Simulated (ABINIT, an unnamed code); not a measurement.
## How the form of the self-energy moves the gap of SrClF (P4/nmm)

How much does the gap of SrClF (P4/nmm) depend on the approximation to the self-energy?

Method: LDA and many-body steps on it, plane waves, in ABINIT 10.8.3.

## Step 1: The structure

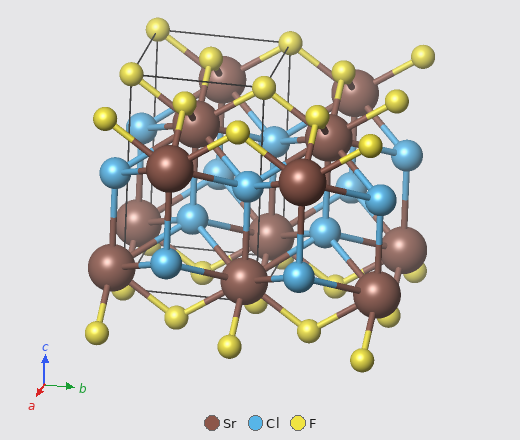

Start, viewed slightly off an axis; strontium brown, chlorine blue, fluorine yellow. 2×2×1 cells are drawn. Some periodic images of atoms are drawn too.

The cell and positions come from the Crystallography Open Database and are kept as given unless a step says otherwise.

## Step 2: Empty states on the mesh, 4×4×2 mesh, 320 bands

This step: ABINIT 10.8.3; DFT, LDA, plane waves, norm-conserving pseudopotentials.

The sums over transitions need many empty states on a uniform mesh; this step solves for them.

run.abi

```
acell 3*1.0 Angstrom
rprim 
  4.125900000000 0.000000000000 0.000000000000
  0.000000000000 4.125900000000 0.000000000000
  0.000000000000 0.000000000000 6.957900000000
ntypat 3
znucl 38 17 9
natom 6
typat 1 1 2 2 3 3
xred 
  0.500000000000 0.000000000000 0.201500000000
  0.000000000000 0.500000000000 0.798500000000
  0.500000000000 0.000000000000 0.642900000000
  0.000000000000 0.500000000000 0.357100000000
  0.000000000000 0.000000000000 0.000000000000
  0.500000000000 0.500000000000 0.000000000000
pp_dirpath "pseudos"
pseudos "Sr.upf, Cl.upf, F.upf"
ecut 36
ngkpt 4 4 2
nshiftk 1
shiftk 0 0 0
kptopt 1
chksymbreak 0
iscf -2
irdden 1
istwfk *1
nband 320
nbdbuf 28
tolwfr 1e-09
nstep 60
prtvol 0
indata_prefix "in"
outdata_prefix "out"
tmpdata_prefix "tmp"
```

Started as:

```bash
$ OMP_NUM_THREADS=1 mpirun -n 4 abinit run.abi > log
```

Numbers of over 12 decimals in the logs are rounded to 6 here.

What it wrote:

```text
.Version 10.8.3 of ABINIT. v10.8.2 released Aug 2026.

 Symmetries : space group P4/n m m (#129); Bravais tP (primitive tetrag.)
[... echo of the input left out ...]
== DATASET  1 ==================================================================
-   mpi_nproc: 4, omp_nthreads: 1 (-1 if OMP is not activated)

--- !DatasetInfo
iteration_state: {dtset: 1, }
dimensions: {natom: 6, nkpt: 12, mband: 320, nsppol: 1, nspinor: 1, nspden: 1, mpw: 8295, }
cutoff_energies: {ecut:  36.0, pawecutdg:  -1.0, }
[...]
3.58183    3.58580    3.59926    3.61761    3.61761    3.61794    3.64021    3.67809
   3.70398    3.70407    3.70667    3.71892    3.72968    3.73715    3.74377    3.75721
 prteigrs : prtvol=0 or 1, do not print more k-points.

== END DATASET(S) ==============================================================
================================================================================

 -outvars: echo values of variables after computation  --------
            nband         320
             nkpt          12
          spgroup         129
 [... the other variables as echoed above ...]

 Calculation completed.
```

Run time: 8.9 min. Hardware: 4 MPI ranks of Arm Neoverse V1, shared host; peak memory 0.81 GiB.

Numbers from this step:

```yaml
gap: 5.614 eV
k_of_the_valence_top: 0, 0, 0
k_of_the_conduction_bottom: 0, 0, 0
least_direct_gap: 5.614 eV
k_points_computed: 12
lowest_point_of_the_top_converged_band_above_the_valence_top: 91.2569 eV
```

On this mesh the gap is 5.614 eV.

The density comes from a self-consistent run that is not shown.

## Step 3: Screening, 4×4×2 mesh, 133 bands, screening to 141.5 eV

The RPA dielectric matrix is built and inverted for each q.

This step: RPA screening on LDA, plane waves, norm-conserving pseudopotentials.

run.abi, as its differences from that of step 2:

```diff
@@ -24,10 +24,11 @@
 chksymbreak 0
-iscf -2
-irdden 1
 istwfk *1
-nband 320
-nbdbuf 28
-tolwfr 1e-09
-nstep 60
-prtvol 0
+occopt 1
+irdwfk 1
+optdriver 3
+nband 133
+ecuteps 5.2
+inclvkb 2
+awtr 1
+symchi 1
 indata_prefix "in"
```

What it wrote:

```text
.Version 10.8.3 of ABINIT. v10.8.2 released Aug 2026.

 Symmetries : space group P4/n m m (#129); Bravais tP (primitive tetrag.)
[... echo of the input left out ...]
== DATASET  1 ==================================================================
-   mpi_nproc: 4, omp_nthreads: 1 (-1 if OMP is not activated)

--- !DatasetInfo
iteration_state: {dtset: 1, }
dimensions: {natom: 6, nkpt: 12, mband: 133, nsppol: 1, nspinor: 1, nspden: 1, mpw: 8295, }
cutoff_energies: {ecut:  36.0, pawecutdg:  -1.0, }
electrons: {nelect:   4.80000000E+01, charge:   0.00000000E+00, occopt:   1.00000000E+00, tsmear:   1.00000000E-02, }

 SCREENING: Calculation of the susceptibility and dielectric matrices

 Based on a program developped by R.W. Godby, V. Olevano, G. Onida, and L. Reining.
 Incorporated in ABINIT by V. Olevano, G.-M. Rignanese, and M. Torrent.
.Using double precision arithmetic ; gwpc =  8

[... cell and pseudopotentials left out ...]
--------------------------------------------------------------------------------

 ==== K-mesh for the wavefunctions ====
 Number of points in the irreducible wedge :    12
[... list of points left out ...]
 Together with 16 symmetry operations and time-reversal symmetry
 yields    32 points in the full Brillouin Zone.

 ==== Q-mesh for the screening function ====
 Number of points in the irreducible wedge :    12
[... list of points left out ...]
 Together with 16 symmetry operations and time-reversal symmetry
 yields    32 points in the full Brillouin Zone.

 setmesh: FFT mesh size selected  =    30x   30x   50
          total number of points  =        45000

 vcoul_init : cutoff-mode = AUXILIARY_FUNCTION
 q-points for optical limit:   1
     1)      0.000010    0.000020    0.000030

- screening: taking advantage of time-reversal symmetry
- Maximum band index for partially occupied states nbvw = 24
- Remaining bands to be divided among processors   nbcw = 109
- Number of bands treated by each node ~27

 Number of electrons calculated from density =   48.0000; Expected =   48.0000
 average of density, n =  0.060052
 r_s =    1.5841
 omega_plasma =   23.6385 [eV]

 calculating chi0 at frequencies [eV] :
  1    0.000000E+00    0.000000E+00
  2    0.000000E+00    2.363851E+01

--------------------------------------------------------------------------------
  q-point number  1        q = ( 0.000000, 0.000000, 0.000000) [r.l.u.]
--------------------------------------------------------------------------------
[... chi0 elements left out ...]
 For q-point:  0.000010 0.000020 0.000030
  dielectric constant =   2.8507
  dielectric constant without local fields =   3.2595

  Average fulfillment of the sum rule on Im[epsilon] for q-point    1 :     60.80  [%]
[... wings left out ...]
  q-point number  2        q = ( 0.250000, 0.000000, 0.000000) [r.l.u.]
--------------------------------------------------------------------------------
[... chi0 elements left out ...]
  Average fulfillment of the sum rule on Im[epsilon] for q-point    2 :     68.77  [%]

 [... 10 further q-points ...]
```

Run time: 4 min. Hardware: 4 MPI ranks; peak memory 2.5 GiB; 16 min of CPU time.

This step gave:

```yaml
eps_infinity_with_local_fields_on_this_mesh_along_the_program_s_q_direction: 2.851
the_same_without_local_fields: 3.260
plasma_frequency: 23.64 eV
plane_waves_in_the_screening_matrix: 437
```

Local fields lower ε∞ by 13 %. On a Γ-centred mesh this coarse the value itself is usually too large, while a short band sum pulls it down.

## Step 4: G0W0, Godby-Needs plasmon pole

The self-energy is evaluated for the states that the input lists, and the levels follow from it, in one-shot runs by the linearised quasiparticle equation.

This step: G0W0 on LDA, plane waves, norm-conserving pseudopotentials.

run.abi, as its differences from that of step 3:

```diff
@@ -27,8 +27,15 @@
 irdwfk 1
-optdriver 3
+optdriver 4
 nband 133
+gwcalctyp 0
+ecutsigx 36
+symsigma 1
+nkptgw 1
+kptgw 
+  0.0000000000 0.0000000000 0.0000000000
+bdgw 
+  23 26
 ecuteps 5.2
-inclvkb 2
-awtr 1
-symchi 1
+irdscr 1
+ppmodel 1
 indata_prefix "in"
```

What it wrote:

```text
.Version 10.8.3 of ABINIT. v10.8.2 released Aug 2026.

 Symmetries : space group P4/n m m (#129); Bravais tP (primitive tetrag.)
[... echo of the input left out ...]
== DATASET  1 ==================================================================
-   mpi_nproc: 4, omp_nthreads: 1 (-1 if OMP is not activated)

--- !DatasetInfo
iteration_state: {dtset: 1, }
dimensions: {natom: 6, nkpt: 12, mband: 133, nsppol: 1, nspinor: 1, nspden: 1, mpw: 8295, }
cutoff_energies: {ecut:  36.0, pawecutdg:  -1.0, }
electrons: {nelect:   4.80000000E+01, charge:   0.00000000E+00, occopt:   1.00000000E+00, tsmear:   1.00000000E-02, }

 SIGMA: Calculation of the GW corrections

 Based on a program developped by R.W. Godby, V. Olevano, G. Onida, and L. Reining.
 Incorporated in ABINIT by V. Olevano, G.-M. Rignanese, and M. Torrent.
.Using double precision arithmetic ; gwpc =  8

[... cell and pseudopotentials left out ...]
--------------------------------------------------------------------------------

 ==== K-mesh for the wavefunctions ====
 Number of points in the irreducible wedge :    12
[... list of points left out ...]
 Together with 16 symmetry operations and time-reversal symmetry
 yields    32 points in the full Brillouin Zone.

 ==== Q-mesh for screening function ====
 Number of points in the irreducible wedge :    12
[... list of points left out ...]
 Together with 16 symmetry operations and time-reversal symmetry
 yields    32 points in the full Brillouin Zone.

 vcoul_init : cutoff-mode = AUXILIARY_FUNCTION
 q-points for optical limit:   1
     1)      0.000010    0.000020    0.000030
 setmesh: FFT mesh size selected  =    48x   48x   75
          total number of points  =       172800

 Number of electrons calculated from density =   48.0000; Expected =   48.0000
 average of density, n =  0.060052
 r_s =    1.5841
 omega_plasma =   23.6385 [eV]

 === KS Band Gaps ===
  >>>> For spin  1
   Minimum direct gap =   5.6138 [eV], located at k-point      :   0.0000  0.0000  0.0000
   Fundamental gap    =   5.6138 [eV], Top of valence bands at :   0.0000  0.0000  0.0000
                                       Bottom of conduction at :   0.0000  0.0000  0.0000
 SIGMA fundamental parameters:
 PLASMON POLE MODEL  1
 number of plane-waves for SigmaX                 8295
 number of plane-waves for SigmaC and W            437
 number of plane-waves for wavefunctions          8295
 number of bands                                   133
 number of independent spin polarizations            1
 number of spinorial components                      1
 number of k-points in IBZ                          12
 number of q-points in IBZ                          12
 number of symmetry operations                      16
 number of k-points in BZ                           32
 number of q-points in BZ                           32
 number of frequencies for dSigma/dE                 9
 frequency step for dSigma/dE [eV]                0.25
 number of omega for Sigma on real axis              0
 max omega for Sigma on real axis  [eV]           0.00
 zcut for avoiding poles [eV]                     0.10

 EPSILON^-1 parameters (SCR file):
 dimension of the eps^-1 matrix on file            437
 dimension of the eps^-1 matrix used               437
 number of plane-waves for wavefunctions          8295
 number of bands                                   133
 number of q-points in IBZ                          12
 number of frequencies                               2
 number of real frequencies                          1
 number of imag frequencies                          1

 matrix elements of self-energy operator (all in [eV])

 Perturbative Calculation

--- !SelfEnergy_ee
iteration_state: {dtset: 1, }
kpoint     : [   0.000,    0.000,    0.000, ]
spin       : 1
KS_gap     :    5.614
QP_gap     :    8.786
Delta_QP_KS:    3.172
data: !SigmaeeData |
     Band     E0 <VxcDFT>   SigX SigC(E0)      Z dSigC/dE  Sig(E)    E-E0       E
       23   2.589 -14.696 -19.172   2.559   0.819  -0.221 -16.266  -1.570   1.019
       24   2.589 -14.696 -19.172   2.559   0.819  -0.221 -16.266  -1.570   1.019
       25   8.203  -9.633  -4.648  -3.135   0.866  -0.155  -8.032   1.602   9.804
       26   8.355 -10.055  -5.068  -3.342   0.861  -0.161  -8.638   1.417   9.772

== END DATASET(S) ==============================================================
================================================================================

 -outvars: echo values of variables after computation  --------
           etotal      0.0000000000E+00
            nband         133
             nkpt          12
          spgroup         129
 [... the other variables as echoed above ...]

 Calculation completed.
```

The job ended after 20 s (4 MPI ranks; peak memory 2.1 GiB; 79 s of CPU time).

This step gave:

| Property | Result |
| --- | --- |
| G0W0 gap on the points computed | 8.753 eV |
| starting gap on the mesh | 5.614 eV |
| k of the valence top | 0, 0, 0 |
| k of the conduction bottom | 0, 0, 0 |
| Z at the valence top | 0.819 |
| Z at the conduction bottom | 0.861 |
| least direct G0W0 gap on the computed points | 8.753 eV |

The gap on the mesh goes from 5.61 eV to 8.75 eV, a correction of +3.14 eV.

## Step 5: G0W0, Engel-Farid plasmon pole

run.abi, as its differences from that of step 4:

```diff
@@ -39,3 +39,3 @@
 irdscr 1
-ppmodel 1
+ppmodel 4
 indata_prefix "in"
```

What it wrote:

```text
.Version 10.8.3 of ABINIT. v10.8.2 released Aug 2026.

 Symmetries : space group P4/n m m (#129); Bravais tP (primitive tetrag.)
[... echo of the input left out ...]
== DATASET  1 ==================================================================
-   mpi_nproc: 4, omp_nthreads: 1 (-1 if OMP is not activated)

--- !DatasetInfo
iteration_state: {dtset: 1, }
dimensions: {natom: 6, nkpt: 12, mband: 133, nsppol: 1, nspinor: 1, nspden: 1, mpw: 8295, }
cutoff_energies: {ecut:  36.0, pawecutdg:  -1.0, }
electrons: {nelect:   4.80000000E+01, charge:   0.00000000E+00, occopt:   1.00000000E+00, tsmear:   1.00000000E-02, }

 SIGMA: Calculation of the GW corrections

 Based on a program developped by R.W. Godby, V. Olevano, G. Onida, and L. Reining.
 Incorporated in ABINIT by V. Olevano, G.-M. Rignanese, and M. Torrent.
.Using double precision arithmetic ; gwpc =  8

[... cell and pseudopotentials left out ...]
--------------------------------------------------------------------------------

 ==== K-mesh for the wavefunctions ====
 Number of points in the irreducible wedge :    12
[... list of points left out ...]
 Together with 16 symmetry operations and time-reversal symmetry
 yields    32 points in the full Brillouin Zone.

 ==== Q-mesh for screening function ====
 Number of points in the irreducible wedge :    12
[... list of points left out ...]
 Together with 16 symmetry operations and time-reversal symmetry
 yields    32 points in the full Brillouin Zone.

 vcoul_init : cutoff-mode = AUXILIARY_FUNCTION
 q-points for optical limit:   1
     1)      0.000010    0.000020    0.000030
 setmesh: FFT mesh size selected  =    48x   48x   75
          total number of points  =       172800

 Number of electrons calculated from density =   48.0000; Expected =   48.0000
[...]
number of k-points in IBZ                          12
 number of q-points in IBZ                          12
 number of symmetry operations                      16
 number of k-points in BZ                           32
 number of q-points in BZ                           32
 number of frequencies for dSigma/dE                 9
 frequency step for dSigma/dE [eV]                0.25
 number of omega for Sigma on real axis              0
 max omega for Sigma on real axis  [eV]           0.00
 zcut for avoiding poles [eV]                     0.10

 EPSILON^-1 parameters (SCR file):
 dimension of the eps^-1 matrix on file            437
 dimension of the eps^-1 matrix used               437
 number of plane-waves for wavefunctions          8295
 number of bands                                   133
 number of q-points in IBZ                          12
 number of frequencies                               2
 number of real frequencies                          1
 number of imag frequencies                          1

 matrix elements of self-energy operator (all in [eV])

 Perturbative Calculation

--- !SelfEnergy_ee
iteration_state: {dtset: 1, }
kpoint     : [   0.000,    0.000,    0.000, ]
spin       : 1
KS_gap     :    5.614
QP_gap     :    8.836
Delta_QP_KS:    3.223
data: !SigmaeeData |
     Band     E0 <VxcDFT>   SigX SigC(E0)      Z dSigC/dE  Sig(E)    E-E0       E
       23   2.589 -14.696 -19.172   2.446   0.822  -0.216 -16.366  -1.670   0.919
       24   2.589 -14.696 -19.172   2.446   0.822  -0.216 -16.366  -1.670   0.919
       25   8.203  -9.633  -4.648  -3.209   0.874  -0.144  -8.081   1.553   9.755
       26   8.355 -10.055  -5.068  -3.446   0.871  -0.148  -8.713   1.342   9.697

== END DATASET(S) ==============================================================
================================================================================

 -outvars: echo values of variables after computation  --------
           etotal      0.0000000000E+00
            nband         133
             nkpt          12
          spgroup         129
 [... the other variables as echoed above ...]

 Calculation completed.
```

It took 15 s on 4 MPI ranks; peak memory 1.5 GiB.

Numbers from this step:

| Property | Result |
| --- | --- |
| G0W0 gap on the points computed | 8.778 eV |
| starting gap on the mesh | 5.614 eV |
| k of the valence top | 0, 0, 0 |
| k of the conduction bottom | 0, 0, 0 |
| Z at the valence top | 0.822 |
| Z at the conduction bottom | 0.871 |
| least direct G0W0 gap on the computed points | 8.778 eV |

Against G0W0 in ABINIT (4×4×2 mesh, 133 bands, screening to 141.5 eV, Godby-Needs plasmon pole), the gap moves by +0.025 eV.

## Step 6: G0W0, Hybertsen-Louie plasmon pole

run.abi, as its differences from that of step 5:

```diff
@@ -39,3 +39,3 @@
 irdscr 1
-ppmodel 4
+ppmodel 2
 indata_prefix "in"
```

What it wrote:

```text
.Version 10.8.3 of ABINIT. v10.8.2 released Aug 2026.

 Symmetries : space group P4/n m m (#129); Bravais tP (primitive tetrag.)
[... echo of the input left out ...]
== DATASET  1 ==================================================================
-   mpi_nproc: 4, omp_nthreads: 1 (-1 if OMP is not activated)

--- !DatasetInfo
iteration_state: {dtset: 1, }
dimensions: {natom: 6, nkpt: 12, mband: 133, nsppol: 1, nspinor: 1, nspden: 1, mpw: 8295, }
cutoff_energies: {ecut:  36.0, pawecutdg:  -1.0, }
[...]
24   2.589 -14.696 -19.172   2.324   0.858  -0.165 -16.543  -1.847   0.742
       25   8.203  -9.633  -4.648  -3.286   0.895  -0.118  -8.113   1.520   9.723
       26   8.355 -10.055  -5.068  -3.523   0.890  -0.123  -8.752   1.303   9.658

== END DATASET(S) ==============================================================
================================================================================

 -outvars: echo values of variables after computation  --------
           etotal      0.0000000000E+00
            nband         133
             nkpt          12
          spgroup         129
 [... the other variables as echoed above ...]

 Calculation completed.
```

The job ended after 20 s (4 MPI ranks; peak memory 2.1 GiB).

This step gave:

```
G0W0 gap on the points computed              : 8.916 eV
starting gap on the mesh                     : 5.614 eV
k of the valence top                         : 0, 0, 0
k of the conduction bottom                   : 0, 0, 0
least direct G0W0 gap on the computed points : 8.916 eV
```

Against G0W0 in ABINIT (4×4×2 mesh, 133 bands, screening to 141.5 eV, Godby-Needs plasmon pole), the gap moves by +0.163 eV.

## Step 7: One-shot Hartree-Fock

This step: one-shot Hartree-Fock on LDA, plane waves, norm-conserving pseudopotentials.

run.abi, as its differences from that of step 6:

```diff
@@ -28,4 +28,4 @@
 optdriver 4
-nband 133
-gwcalctyp 0
+nband 28
+gwcalctyp 5
 ecutsigx 36
@@ -37,5 +37,4 @@
   23 26
-ecuteps 5.2
-irdscr 1
-ppmodel 2
+ixc_sigma 40
+fftgw 31
 indata_prefix "in"
```

What it wrote:

```text
.Version 10.8.3 of ABINIT. v10.8.2 released Aug 2026.

 Symmetries : space group P4/n m m (#129); Bravais tP (primitive tetrag.)
[... echo of the input left out ...]
== DATASET  1 ==================================================================
-   mpi_nproc: 4, omp_nthreads: 1 (-1 if OMP is not activated)

--- !DatasetInfo
iteration_state: {dtset: 1, }
dimensions: {natom: 6, nkpt: 12, mband: 28, nsppol: 1, nspinor: 1, nspden: 1, mpw: 8295, }
cutoff_energies: {ecut:  36.0, pawecutdg:  -1.0, }
[...]
24   2.589 -14.696 -19.172   0.000   1.000   0.000 -19.172  -4.476  -1.887
       25   8.203  -9.633  -4.648   0.000   1.000   0.000  -4.648   4.985  13.188
       26   8.355 -10.055  -5.068   0.000   1.000   0.000  -5.068   4.987  13.342

== END DATASET(S) ==============================================================
================================================================================

 -outvars: echo values of variables after computation  --------
           etotal      0.0000000000E+00
            nband          28
             nkpt          12
          spgroup         129
 [... the other variables as echoed above ...]

 Calculation completed.
```

Run time: 4.6 s. Hardware: 4 MPI ranks; peak memory 0.49 GiB; 18 s of CPU time.

Numbers from this step:

```
quasiparticle gap on the points computed              : 15.08 eV
starting gap on the mesh                              : 5.614 eV
k of the valence top                                  : 0, 0, 0
k of the conduction bottom                            : 0, 0, 0
least direct quasiparticle gap on the computed points : 15.08 eV
```

Against G0W0 in ABINIT (4×4×2 mesh, 133 bands, screening to 141.5 eV, Godby-Needs plasmon pole), the gap moves by +6.322 eV.

(Continued in part 2 of 2.)

[Paths, hosts, dates, memory and timing lines, banners, echoed tables and standing remarks are left out of the program output.]

[Logs are printed without paths, hosts, clocks, repeated set-up lines and the standing remarks that a program may print on its own settings, such as how far it seeks lower states.]

[Runs of the session that timed out or met a known fault of the program may be left out.]

[Hosts, paths, dates, database ids (printed as entryN), source tags and the programs' standing remarks are cut or masked in the printed files.]

[G0W0 gaps are taken among the corrected bands and points alone; a level outside them can change the order at an edge.]

[Where the unnamed code stands beside ABINIT at settings called matched, ABINIT's density can come from a denser mesh and the files from another edition; pairs whose starting gaps differed by over 0.03 eV were left out, so agreement reads better than it is.]
